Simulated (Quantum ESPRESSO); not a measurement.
# Electron–phonon coupling in Al

Al in the cubic space group Fm3̄m, a = 3.977 Å. Computed with LDA in Quantum ESPRESSO: phonons by linear response on 6 × 6 × 6 wavevectors and couplings interpolated to a 40 × 40 × 40 mesh.

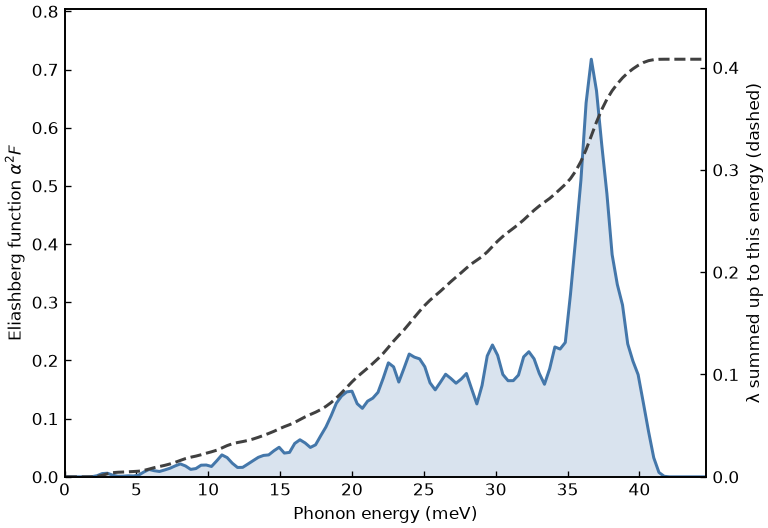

α²F counts the phonons at each energy, weighted by how strongly they scatter electrons at the Fermi level; λ is twice the integral of α²F(ω)/ω. The dashed line ends at λ = 0.41. Phonons under 28.0 meV supply half of it. The logarithmic mean of the phonon energies, weighted by the coupling, is 25.0 meV. With μ* = 0.1 for the Coulomb repulsion the Allen–Dynes formula turns these numbers into a superconducting transition near 1 K, an estimate that depends strongly on λ and μ*. The measured transition lies at 1.18 K. The density of states at the Fermi level is 0.16 per eV, spin and cell.

Wall times in the study that this comes from, which may hold more runs than are used here (LDA, Al, 1 atom, cutoff 598.7 eV), all on 16 MPI ranks of Arm Neoverse V2, shared host:

| program | run | k-mesh | q-mesh | fine q-mesh | dense mesh | wall time |
| --- | --- | --- | --- | --- | --- | --- |
| Quantum ESPRESSO's pw.x | SCF | 18×18×18 | – | – | – | 1.3 s |
| Quantum ESPRESSO's ph.x | phonons by linear response | 18×18×18 | 6×6×6 | – | – | 4.8 min |
| Quantum ESPRESSO's epw.x | Eliashberg function and coupling | 12×12×12 | 6×6×6 | 20×20×20 | 40×40×40 | 5.9 min |

Each time is that of one step. Some steps read the files of earlier runs, which need not all be listed here.

[This study's Quantum ESPRESSO runs used version 7.5.]
